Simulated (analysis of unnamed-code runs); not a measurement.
# Gap states of V_Br(1) in a monolayer of MoBr₂O₂

A Br vacancy (V_Br(1)) in a single layer of MoBr₂O₂, cut from the Cc crystal, in a cell of 60 atoms before the defect (PBE). Dots mark filled levels, one electron each. The number in brackets tells inequivalent sites apart, in the order of the run's input.

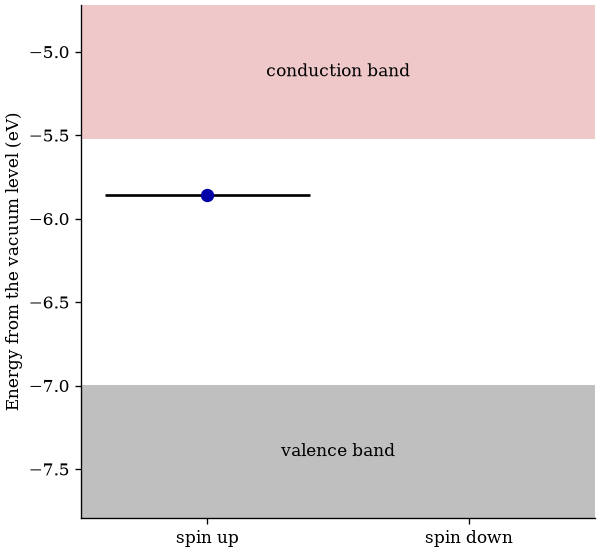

The host's gap runs from 7.00 to 5.52 eV below the vacuum, so it is 1.48 eV wide. PBE makes the gap too small as a rule. More than 0.15 eV from its edges the defect has one filled level, 1.14 eV (spin up) above the valence edge, and no empty one. The neutral defect costs 1.08 eV if Br is exchanged with the pure element, which is one end of the range of conditions. Only a total moment of 1 μB was run, so a state with another moment may lie lower. The layer was cut from the bulk crystal; whether it can stand alone isn't tested. These are one-particle levels of the neutral defect at the zone centre; they show where charge could go, not at which Fermi level the charge changes.

Unless a measurement is named, the values are calculated.

Measured cost of this study's runs, whether or not they are used above (cutoff 420 eV), all on 4 threads of Arm Neoverse V1, shared host:

| run | level | formula | atoms | k-mesh | wall time |
| --- | --- | --- | --- | --- | --- |
| cell relaxation | PBE | MoBr2O2 | 10 | 5×8×1 | 3.8 min |
| SCF | PBE | MoBr2O2 | 60 | 1×1×1 | 21 s |
| relaxation of atoms | PBE | MoBr2O2 | 60 | 1×1×1 | 1.9 min |
| SCF and bands | PBE | MoBr2O2 | 10 | 2×3×1 | 55 s |
| relaxation of atoms | PBE, spin-polarised | Mo12Br23O24 | 59 | 1×1×1 | 21 min |
| SCF and DOS | PBE, spin-polarised | Mo12Br23O24 | 59 | 1×1×1 | 7 min |
